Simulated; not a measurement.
# AsH₂Se (quartet): one geometry, many settings at distance As1–Se2 = 9.267 Å

What do other methods and options give for AsH₂Se (quartet) at this geometry, and how long do they take?

Computed with an electronic-structure code, Gaussian basis. Level: the settings change from run to run.

30 further runs of the same task are left out: 27 that didn't finish, 3 set aside as unsound or not needed.

## Step 1: The system

The geometry derives from a PBE0/def2-TZVP stationary point (not a proven minimum). One bond is set to the value named and the two fragments are kept rigid. No spin-orbit coupling is included. The filled d shell of As, Se may be among the frozen orbitals whatever the setting's name suggests; the logs give the count.

4 atoms, charge 0, spin multiplicity 4.

Atoms are counted from 1 here; the program's logs count them from 0.

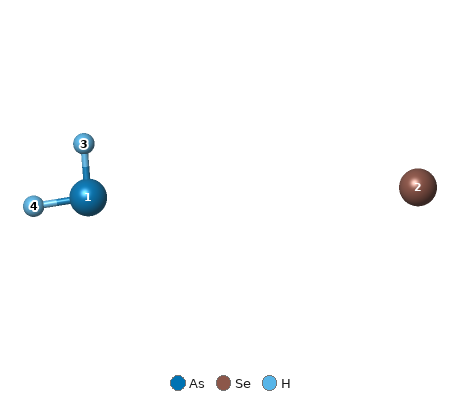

The geometry (colours as in the key); atoms are numbered from 1 in the order of the file.

Coordinates:

```xyz
4
charge 0, multiplicity 4
As    0.00013   -0.35114    1.91025
Se    0.00005   -0.24262   -7.35611
H     0.00007    1.16296    2.00030
H    -0.00025   -0.56920    3.44556
```

## Step 2: CASSCF(3,4)/cc-pVDZ

Input file in.yaml:

```yaml
crystal:
  periodic: [false, false, false]
  atoms:
    - {symbol: As, position_ang: [0.000133, -0.351136, 1.910249]}
    - {symbol: Se, position_ang: [0.000048, -0.242619, -7.356115]}
    - {symbol: H, position_ang: [0.000066, 1.162957, 2.000303]}
    - {symbol: H, position_ang: [-0.000248, -0.569201, 3.445563]}
basis:
  gaussian: {orbitals: cc-pVDZ, fitting: {mean_field: def2-universal-jkfit}}
magnetization: {spin_polarized: false, initial_magnetization: 3}
hamiltonian: {pseudopotentials: {relativity: none}}
correlation: {active_space: {window: {electrons: 3, orbitals: 4}}}
```

Command:

```sh
$ dft run in.yaml --threads 1 --pin off --events-out ev --progress --plain --max-ram 2393MiB
```

Output:

```text
Functional definition: HF
  name "HF"
  cite "Fock, Z. Phys. 61, 126 (1930) doi:10.1007/BF01340294"
  parent pbe
  exchange = exact_x
  correlation = 0
568 factors; integrals over basis functions are off by at most 4.1e-1 eV
mean field evaluation 1: about -126127.1134 eV, gradient 7.7e0 eV
mean field evaluation 2: about -126127.4665 eV, gradient 2.2e0 eV
mean field evaluation 4: about -126127.4917 eV, gradient 1.1e-1 eV
mean field evaluation 8: about -126127.4917 eV, gradient 1.8e-1 eV
mean field evaluation 16: about -126127.4920 eV, gradient 5.4e-5 eV
mean field evaluation 32: about -126127.4916 eV, gradient 4.4e-3 eV
mean field evaluation 64: about -126127.4918 eV, gradient 3.4e-5 eV
mean field -126127.49197283 eV, -4635.0998377169 hartree, gradient 2.2e-6 eV, S^2 3.750000; 11 other end points of the search recorded, 0 dependent functions left out
reference -126127.49197283 eV, -4635.0998377169 hartree; 36, 33 occupied and 28, 31 virtual orbitals, 568 factors
state -126127.49197283 eV, -4635.0998377169 hartree
Total energy: -126127.49197283 eV, -4635.0998377169 hartree
```

Wall time 21 s (1 thread of Arm Neoverse V2, shared host).

From the report: 4 determinants; active occupations 1.00, 1.00, 1.00, 0.00. With so small a space the active step adds no correlation: the energy is the mean field's.

## Step 3: CCSD on ROHF/def2-mTZVP

Input file in.yaml:

```yaml
crystal:
  periodic: [false, false, false]
  atoms:
    - {symbol: As, position_ang: [0.000133, -0.351136, 1.910249]}
    - {symbol: Se, position_ang: [0.000048, -0.242619, -7.356115]}
    - {symbol: H, position_ang: [0.000066, 1.162957, 2.000303]}
    - {symbol: H, position_ang: [-0.000248, -0.569201, 3.445563]}
basis:
  gaussian: {orbitals: def2-mTZVP}
magnetization: {spin_polarized: false, initial_magnetization: 3}
correlation: {method: ccsd, electrons: outside_noble_gas}
scf: {omitted_lower_state_checks: [cluster_reference]}
```

Same command.

Output:

```text
Functional definition: HF
  name "HF"
  cite "Fock, Z. Phys. 61, 126 (1930) doi:10.1007/BF01340294"
  parent pbe
  exchange = exact_x
  correlation = 0
these checks for a lower state are left out or cut short: cluster_reference
773 factors; integrals over basis functions are off by at most 5.5e-4 eV
mean field evaluation 1: about -126128.3539 eV, gradient 8.1e0 eV
mean field evaluation 2: about -126128.3797 eV, gradient 8.2e0 eV
mean field evaluation 4: about -126128.8320 eV, gradient 1.4e0 eV
mean field evaluation 8: about -126128.8355 eV, gradient 5.0e-4 eV
mean field evaluation 16: about -126128.8355 eV, gradient 1.3e-2 eV
mean field evaluation 32: about -126128.8357 eV, gradient 2.1e-5 eV
mean field evaluation 64: about -126128.8353 eV, gradient 1.2e-2 eV
mean field evaluation 96: about -126128.8356 eV, gradient 1.0e-3 eV
mean field -126128.83567472 eV, -4635.1492178505 hartree, gradient 2.6e-10 eV, S^2 3.750000; 9 other end points of the search recorded, 0 dependent functions left out
28 core orbitals not correlated: weight in the atoms' cores, before any rotation towards them, 1.000 or more for the frozen orbitals, at most 0.000 for the correlated occupied ones
reference -126128.83567472 eV, -4635.1492178505 hartree; 8, 5 occupied and 42, 45 virtual orbitals, 773 factors
second order -4.63959688 eV of doubles, -0.13003573 eV of singles
cycle   1  -5.52817135 eV  change   -7.6e-1 eV  update   6.4e-2
cycle   2  -5.78252745 eV  change   -2.5e-1 eV  update   2.3e-2
cycle   3  -5.79899383 eV  change   -1.6e-2 eV  update   6.0e-3
cycle   4  -5.79931749 eV  change   -3.2e-4 eV  update   1.8e-3
cycle   5  -5.79909780 eV  change    2.2e-4 eV  update   6.3e-4
cycle   6  -5.79915522 eV  change   -5.7e-5 eV  update   2.2e-4
cycle   7  -5.79923360 eV  change   -7.8e-5 eV  update   7.6e-5
cycle   8  -5.79922337 eV  change    1.0e-5 eV  update   2.5e-5
cycle   9  -5.79922430 eV  change   -9.3e-7 eV  update   9.1e-6
Total energy: -126134.63489902 eV, -4635.3623354126 hartree
Checks for a lower state left out: cluster_reference
```

It took 18 s on 1 thread of Arm Neoverse V2, shared host.

From the report: correlation -5.7992 eV; T1 0.016; largest double amplitude 0.05.

## Step 4: CISD/def2-mTZVP

in.yaml: that of step 3 with these lines changed.

```diff
@@ -10,3 +10,4 @@
 magnetization: {spin_polarized: false, initial_magnetization: 3}
-correlation: {method: ccsd, electrons: outside_noble_gas}
-scf: {omitted_lower_state_checks: [cluster_reference]}
+correlation: {active_space: {ras: {orbitals: [5, 3, 42], electrons: 13, max_holes: 2, max_particles: 2}, fixed_orbitals: true}}
+accuracy: high
+output: {forces: true}
```

Same command.

Output:

```text
Functional definition: HF
  name "HF"
  cite "Fock, Z. Phys. 61, 126 (1930) doi:10.1007/BF01340294"
  parent pbe
  exchange = exact_x
  correlation = 0
1120 factors; integrals over basis functions are off by at most 5.6e-8 eV
mean field evaluation 1: about -126128.3789 eV, gradient 8.1e0 eV
mean field evaluation 2: about -126128.3834 eV, gradient 8.1e0 eV
mean field evaluation 4: about -126128.8307 eV, gradient 1.4e0 eV
mean field evaluation 8: about -126128.8355 eV, gradient 4.4e-4 eV
mean field evaluation 16: about -126128.8355 eV, gradient 3.8e-5 eV
mean field evaluation 32: about -126128.8356 eV, gradient 3.0e-3 eV
mean field evaluation 64: about -126128.8356 eV, gradient 1.2e-2 eV
mean field evaluation 96: about -126128.8357 eV, gradient 1.2e-3 eV
mean field evaluation 128: about -126128.8357 eV, gradient 1.9e-3 eV
mean field evaluation 160: about -126128.8357 eV, gradient 5.3e-3 eV
mean field -126128.83572789 eV, -4635.1492198046 hartree, gradient 8.5e-9 eV, S^2 3.750000; 9 other end points of the search recorded, 0 dependent functions left out
reference -126128.83572789 eV, -4635.1492198046 hartree; 36, 33 occupied and 42, 45 virtual orbitals, 1120 factors
state -126134.18171026 eV, -4635.3456810329 hartree
the calculation of the forces begins
Total energy: -126134.18171026 eV, -4635.3456810329 hartree
Atom 0 at     0.000133    -0.351136     1.910249 Å, force    -0.000013    -0.475399     0.106435 eV/Å
Atom 1 at     0.000048    -0.242619    -7.356115 Å, force     0.000000    -0.000010     0.000221 eV/Å
Atom 2 at     0.000066     1.162957     2.000303 Å, force    -0.000054     0.269387     0.183227 eV/Å
Atom 3 at    -0.000248    -0.569201     3.445563 Å, force     0.000067     0.206022    -0.289883 eV/Å
Dipole moment:    -0.000020     0.071660     0.073296 e Å
```

Run time: 66 s. Hardware: 1 thread of Arm Neoverse V2, shared host; peak memory 0.41 GiB.

From the report: 582,670 determinants.

## Step 5: MRCISD+Q(relaxed)(9,8)/STO-3G

Input file in.yaml:

```yaml
crystal:
  periodic: [false, false, false]
  atoms:
    - {symbol: As, position_ang: [0.000133, -0.351136, 1.910249]}
    - {symbol: Se, position_ang: [0.000048, -0.242619, -7.356115]}
    - {symbol: H, position_ang: [0.000066, 1.162957, 2.000303]}
    - {symbol: H, position_ang: [-0.000248, -0.569201, 3.445563]}
basis:
  gaussian: {orbitals: STO-3G}
magnetization: {spin_polarized: false, initial_magnetization: 3}
correlation: {method: fic_mrcisd_q_relaxed, electrons: outside_noble_gas, active_space: {window: {electrons: 9, orbitals: 8}}}
accuracy: high
scf: {lower_state_search: light}
```

The command is unchanged.

Output:

```text
Functional definition: HF
  name "HF"
  cite "Fock, Z. Phys. 61, 126 (1930) doi:10.1007/BF01340294"
  parent pbe
  exchange = exact_x
  correlation = 0
418 factors; integrals over basis functions are off by at most 1.0e-8 eV
mean field evaluation 1: about -124735.0728 eV, gradient 4.1e0 eV
mean field evaluation 2: about -124735.0979 eV, gradient 4.2e0 eV
mean field evaluation 4: about -124735.1781 eV, gradient 1.3e-1 eV
mean field evaluation 8: about -124735.1782 eV, gradient 5.4e-6 eV
mean field evaluation 16: about -124735.1782 eV, gradient 2.1e-7 eV
mean field evaluation 32: about -124735.1782 eV, gradient 2.6e-6 eV
mean field evaluation 64: about -124735.1778 eV, gradient 5.6e-3 eV
mean field evaluation 96: about -124735.1782 eV, gradient 4.9e-4 eV
mean field -124735.17822815 eV, -4583.9332513440 hartree, gradient 1.6e-8 eV, S^2 3.750000; 9 other end points of the search recorded, 0 dependent functions left out
reference -124735.17822815 eV, -4583.9332513440 hartree; 36, 33 occupied and 2, 5 virtual orbitals, 418 factors
state -124736.37196434 eV, -4583.9771203400 hartree
contracted CI cycle   1: correlation 0.00000000 eV, 0.0000000000 hartree, residual 2.06e-2 eV
contracted CI cycle   2: correlation -0.00001600 eV, -0.0000005881 hartree, residual 1.17e-3 eV
contracted CI cycle   3: correlation -0.00001608 eV, -0.0000005908 hartree, residual 1.74e-4 eV
contracted CI cycle   4: correlation -0.00001608 eV, -0.0000005908 hartree, residual 6.70e-5 eV
contracted CI cycle   5: correlation -0.00001608 eV, -0.0000005908 hartree, residual 5.15e-5 eV
state -124736.37196434 eV, -4583.9771203400 hartree; corrected -124736.37198042 eV, -4583.9771209308 hartree
Total energy: -124736.37198042 eV, -4583.9771209308 hartree
```

Wall time 7.5 s (1 thread of Arm Neoverse V2, shared host).

From the report: 1,568 determinants; active occupations 1.99, 1.97, 1.96, 1.00, 1.00, 1.00, 0.04, 0.03.

## Step 6: MP2 on UHF/STO-3G

Input file in.yaml:

```yaml
crystal:
  periodic: [false, false, false]
  atoms:
    - {symbol: As, position_ang: [0.000133, -0.351136, 1.910249]}
    - {symbol: Se, position_ang: [0.000048, -0.242619, -7.356115]}
    - {symbol: H, position_ang: [0.000066, 1.162957, 2.000303]}
    - {symbol: H, position_ang: [-0.000248, -0.569201, 3.445563]}
basis:
  gaussian: {orbitals: STO-3G, point_charges: [{charge: 0.50, position_ang: [3.827, 0.713, 0.137]}]}
magnetization: {spin_polarized: true, initial_magnetization: 3}
correlation: {method: mp2, electrons: all}
output: {forces: true}
```

Launched as before.

Output:

```text
Functional definition: HF
  name "HF"
  cite "Fock, Z. Phys. 61, 126 (1930) doi:10.1007/BF01340294"
  parent pbe
  exchange = exact_x
  correlation = 0
370 factors; integrals over basis functions are off by at most 1.9e-5 eV
mean field evaluation 1: about -124735.0978 eV, gradient 3.4e0 eV
mean field evaluation 2: about -124735.0978 eV, gradient 3.4e0 eV
mean field evaluation 4: about -124735.2250 eV, gradient 5.0e-1 eV
mean field evaluation 8: about -124735.2337 eV, gradient 9.0e-4 eV
mean field evaluation 16: about -124735.2295 eV, gradient 8.9e-3 eV
mean field evaluation 32: about -124735.2337 eV, gradient 1.2e-3 eV
mean field evaluation 64: about -124735.2294 eV, gradient 1.6e-2 eV
mean field -124735.23366510 eV, -4583.9352886145 hartree, gradient 2.0e-9 eV, S^2 3.758700; 10 other end points of the search recorded, 0 dependent functions left out
reference -124735.23366510 eV, -4583.9352886145 hartree; 36, 33 occupied and 2, 5 virtual orbitals, 370 factors
second order -0.74602337 eV of doubles, -0.00000000 eV of singles
the calculation of the forces begins
Total energy: -124735.97968847 eV, -4583.9627044677 hartree
Atom 0 at     0.000133    -0.351136     1.910249 Å, force     0.078723     0.438905     1.334400 eV/Å
Atom 1 at     0.000048    -0.242619    -7.356115 Å, force     0.001024     0.000287     0.001864 eV/Å
Atom 2 at     0.000066     1.162957     2.000303 Å, force    -0.034384    -0.897289     0.226460 eV/Å
Atom 3 at    -0.000248    -0.569201     3.445563 Å, force    -0.038629     0.471312    -1.546909 eV/Å
Dipole moment:    -0.035643     0.105107     0.152519 e Å
```

Wall time 2.8 s (1 thread of Arm Neoverse V2, shared host).

From the report: ⟨S²⟩ of the determinant 3.759 (pure quartet: 3.75).

## Step 7: CCSD on ROHF/cc-pVDZ

Input file in.yaml:

```yaml
crystal:
  periodic: [false, false, false]
  atoms:
    - {symbol: As, position_ang: [0.000133, -0.351136, 1.910249]}
    - {symbol: Se, position_ang: [0.000048, -0.242619, -7.356115]}
    - {symbol: H, position_ang: [0.000066, 1.162957, 2.000303]}
    - {symbol: H, position_ang: [-0.000248, -0.569201, 3.445563]}
basis:
  gaussian: {orbitals: cc-pVDZ, point_charges: [{charge: 0.50, position_ang: [4.472, -0.427, -0.559]}]}
magnetization: {spin_polarized: false, initial_magnetization: 3}
correlation: {method: ccsd, electrons: outside_noble_gas}
output: {forces: true}
```

Same command.

Output:

```text
Functional definition: HF
  name "HF"
  cite "Fock, Z. Phys. 61, 126 (1930) doi:10.1007/BF01340294"
  parent pbe
  exchange = exact_x
  correlation = 0
742 factors; integrals over basis functions are off by at most 1.2e-3 eV
mean field evaluation 1: about -126127.1397 eV, gradient 7.8e0 eV
mean field evaluation 2: about -126127.1399 eV, gradient 7.8e0 eV
mean field evaluation 4: about -126127.5203 eV, gradient 6.1e-1 eV
mean field evaluation 8: about -126127.5219 eV, gradient 1.8e-2 eV
mean field evaluation 16: about -126127.5220 eV, gradient 1.9e-6 eV
mean field evaluation 32: about -126127.5219 eV, gradient 7.1e-4 eV
mean field evaluation 64: about -126127.5219 eV, gradient 5.6e-3 eV
mean field evaluation 96: about -126127.5136 eV, gradient 4.4e-2 eV
mean field evaluation 128: about -126127.5078 eV, gradient 3.9e-4 eV
mean field evaluation 160: about -126124.5259 eV, gradient 2.0e-3 eV
mean field evaluation 192: about -126127.5082 eV, gradient 5.6e-3 eV
mean field evaluation 224: about -126127.5160 eV, gradient 5.1e-2 eV
mean field evaluation 256: about -126124.5402 eV, gradient 2.5e-1 eV
mean field evaluation 288: about -126124.5264 eV, gradient 5.6e-3 eV
mean field evaluation 320: about -126124.5251 eV, gradient 2.2e-2 eV
mean field -126127.52195755 eV, -4635.1009396349 hartree, gradient 1.9e-6 eV, S^2 3.750000; 17 other end points of the search recorded, 0 dependent functions left out
mean field evaluation 352: about -126127.7293 eV, gradient 2.6e-2 eV
mean field evaluation 384: about -126127.7158 eV, gradient 1.3e-1 eV
mean field evaluation 416: about -126127.7296 eV, gradient 4.1e-3 eV
determinant -126127.52195755 eV, -4635.1009396349 hartree, with singles and doubles -126133.42061377 eV, -4635.3177112527 hartree
determinant -126127.50815086 eV, -4635.1004322486 hartree, with singles and doubles -126133.40720726 eV, -4635.3172185725 hartree
determinant -126127.50802536 eV, -4635.1004276364 hartree, with singles and doubles -126133.40710076 eV, -4635.3172146588 hartree
determinant -126127.50778472 eV, -4635.1004187931 hartree, with singles and doubles -126133.40689858 eV, -4635.3172072287 hartree
determinant -126124.54059407 eV, -4634.9913765479 hartree, with singles and doubles -126130.52355854 eV, -4635.2112464370 hartree
determinant -126124.52589759 eV, -4634.9908364623 hartree, with singles and doubles -126130.50938960 eV, -4635.2107257380 hartree
determinant -126124.52588648 eV, -4634.9908360541 hartree, with singles and doubles -126130.50938478 eV, -4635.2107255608 hartree
determinant -126124.52588282 eV, -4634.9908359193 hartree, with singles and doubles -126130.50940100 eV, -4635.2107261568 hartree
determinant -126124.52587222 eV, -4634.9908355298 hartree, with singles and doubles -126130.50943495 eV, -4635.2107274047 hartree
determinant -126127.52195755 eV, -4635.1009396349 hartree, with singles and doubles -126133.42071413 eV, -4635.3177149411 hartree
determinant -126127.50815086 eV, -4635.1004322486 hartree, with singles and doubles -126133.40730811 eV, -4635.3172222787 hartree
determinant -126127.50802536 eV, -4635.1004276364 hartree, with singles and doubles -126133.40720515 eV, -4635.3172184953 hartree
determinant -126127.50778472 eV, -4635.1004187931 hartree, with singles and doubles -126133.40699907 eV, -4635.3172109220 hartree
28 core orbitals not correlated: weight in the atoms' cores, before any rotation towards them, 1.000 or more for the frozen orbitals, at most 0.000 for the correlated occupied ones
reference -126127.52195755 eV, -4635.1009396349 hartree; 8, 5 occupied and 28, 31 virtual orbitals, 742 factors
second order -4.71275374 eV of doubles, -0.12557375 eV of singles
cycle   1  -5.89875346 eV  change    3.1e-6 eV  update   1.6e-6
cycle   2  -5.89875169 eV  change    1.8e-6 eV  update   1.3e-6
cycle   3  -5.89875211 eV  change   -4.2e-7 eV  update   1.1e-6
cycle   4  -5.89875232 eV  change   -2.1e-7 eV  update   1.1e-6
cycle   5  -5.89875228 eV  change    3.8e-8 eV  update   1.1e-6
cycle   6  -5.89875222 eV  change    5.9e-8 eV  update   1.0e-6
cycle   7  -5.89875219 eV  change    3.5e-8 eV  update   1.0e-6
cycle   8  -5.89875220 eV  change   -9.9e-9 eV  update   1.0e-6
cycle   9  -5.89875222 eV  change   -1.6e-8 eV  update   9.7e-7
cycle  10  -5.89875244 eV  change   -2.2e-7 eV  update   8.3e-7
cycle  11  -5.89875244 eV  change   -6.8e-9 eV  update   4.7e-7
cycle  12  -5.89875233 eV  change    1.1e-7 eV  update   1.5e-7
cycle  13  -5.89875231 eV  change    1.3e-8 eV  update   6.3e-8
cycle  14  -5.89875230 eV  change    1.5e-8 eV  update   3.3e-8
cycle  15  -5.89875233 eV  change   -3.0e-8 eV  update   1.8e-8
cycle  16  -5.89875231 eV  change    1.5e-8 eV  update   1.6e-8
cycle  17  -5.89875232 eV  change   -9.8e-9 eV  update   1.2e-8
cycle  18  -5.89875231 eV  change    1.0e-8 eV  update   1.0e-8
cycle   1  -5.89875212 eV  update   6.0e-8
cycle   2  -5.89875208 eV  change    4.0e-8 eV  update   2.0e-8
cycle   3  -5.89875208 eV  change    5.4e-9 eV  update   7.5e-9
cycle   4  -5.89875208 eV  change    1.7e-9 eV  update   6.2e-9
the calculation of the forces begins
Total energy: -126133.42070962 eV, -4635.3177147754 hartree
Atom 0 at     0.000133    -0.351136     1.910249 Å, force     0.042147    -0.459845     0.161504 eV/Å
Atom 1 at     0.000048    -0.242619    -7.356115 Å, force     0.002077    -0.000053     0.003112 eV/Å
Atom 2 at     0.000066     1.162957     2.000303 Å, force    -0.019824     0.256193     0.186916 eV/Å
Atom 3 at    -0.000248    -0.569201     3.445563 Å, force    -0.011104     0.209578    -0.350332 eV/Å
Dipole moment:    -0.047978     0.059616     0.081282 e Å
```

Run time: 39 s. Hardware: 1 thread of Arm Neoverse V2, shared host.

From the report: correlation -5.8988 eV; T1 0.015; largest double amplitude 0.06.

(Part 1 of 2 ends here.)
